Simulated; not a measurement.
# Infrared spectrum of NaGdS₂ from first principles

NaGdS₂, trigonal, space group R3̄m (No. 166), with a = 4.014 Å and c = 19.878 Å. The modes were computed with PBEsol+U by linear response. Each line is drawn with a width of 12 cm⁻¹, chosen for the plot; the lines are those of transverse modes, and the longitudinal ones of polar modes lie higher.

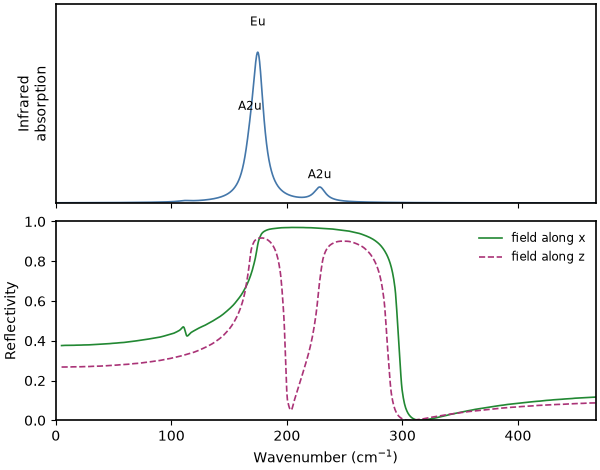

The primitive cell has four atoms, so there are 9 optical modes at the zone centre; they fall on six frequencies. The strongest infrared line is the Eu one at 175.0 cm⁻¹. With the field along x more than 80 % of the light is reflected from about 170 to 290 cm⁻¹: the reststrahlen band. The reflectivity treats each mode as an oscillator whose damping is assumed to be 2 % of its frequency.

| frequency (cm⁻¹) | modes | symmetry | infrared (strongest = 100) |
| --- | --- | --- | --- |
| 111.5 | 2 | Eu | 0.7 |
| 168.1 | 1 | A2u | 17 |
| 175.0 | 2 | Eu | 100 |
| 209.3 | 2 | Eg | 0 |
| 228.5 | 1 | A2u | 10 |
| 260.9 | 1 | A1g | 0 |

The run is spin-polarised and ferromagnetic; other magnetic orders weren't compared here.

Cost of the run (DFPT phonons, PBEsol+U, spin-polarised, NaGdS2, 4 atoms, k-mesh 9×9×9, cutoff 420 eV): 5.2 min of wall time on 2 threads of AMD EPYC 9R45 (Zen 5), shared host.
